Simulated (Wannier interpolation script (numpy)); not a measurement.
# Spin Hall conductivity of TaRu by two programs

TaRu, tetragonal, space group P4/mmm (No. 123); a = 3.053 Å and c = 3.389 Å. The same cell went through two programs with PBE and spin–orbit coupling: the unnamed code with norm-conserving potentials and a cutoff of 910 eV, Quantum ESPRESSO with norm-conserving potentials and 966 eV (self-consistent meshes 7 × 7 × 6 and 5 × 5 × 4); the first has Fermi–Dirac smearing of 0.05 eV, the second cold smearing of 0.14 eV. Both sets of Wannier functions (5 × 5 × 4 k-points) were summed by one script, so the plot compares the states and their Wannier functions, not the sum. Here σ^z_xy means spin along z carried along x by a field along y, in units of (ħ/e) S/cm; papers that use ħ/2e print twice the number. Here x lies along a and z along c.

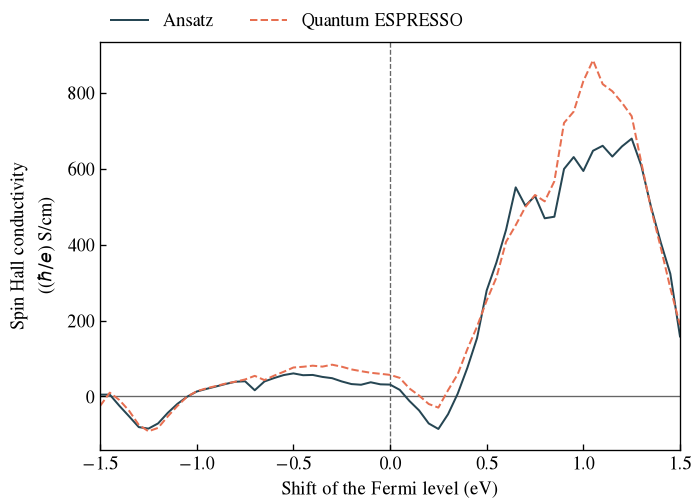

At the Fermi level the spin Hall conductivity σ^z_xy is 31 with the unnamed code and 57 (ħ/e) S/cm with Quantum ESPRESSO. Over the range shown the curves lie at most 238 (ħ/e) S/cm apart, at +1.05 eV, or 27 % of the largest value. This is the intrinsic part alone; skew scattering and side jump are left out.

Values given without a source come from calculations.

Wall times in the study that this comes from, which may hold more runs than are used here (PBE, spin-orbit, TaRu, 2 atoms, k-mesh 5×5×4), on shared hosts:

| program | run | cutoff | hardware | wall time |
| --- | --- | --- | --- | --- |
| Wannier interpolation script | sums over meshes up to 60×60×48 | 910 eV | 2 threads of Arm Neoverse V1 | 79 s |
| Quantum ESPRESSO's pw.x | SCF | 966 eV | 2 MPI ranks of Arm Neoverse V1 | 30 s |
| Quantum ESPRESSO's pw.x | states at fixed density | 966 eV | 2 MPI ranks of Arm Neoverse V1 | 4.7 min |
| Wannier interpolation script | sums over meshes up to 60×60×48 | 966 eV | 2 threads of Arm Neoverse V1 | 67 s |

Each time is that of one step. Some steps read the files of earlier runs, which need not all be listed here.
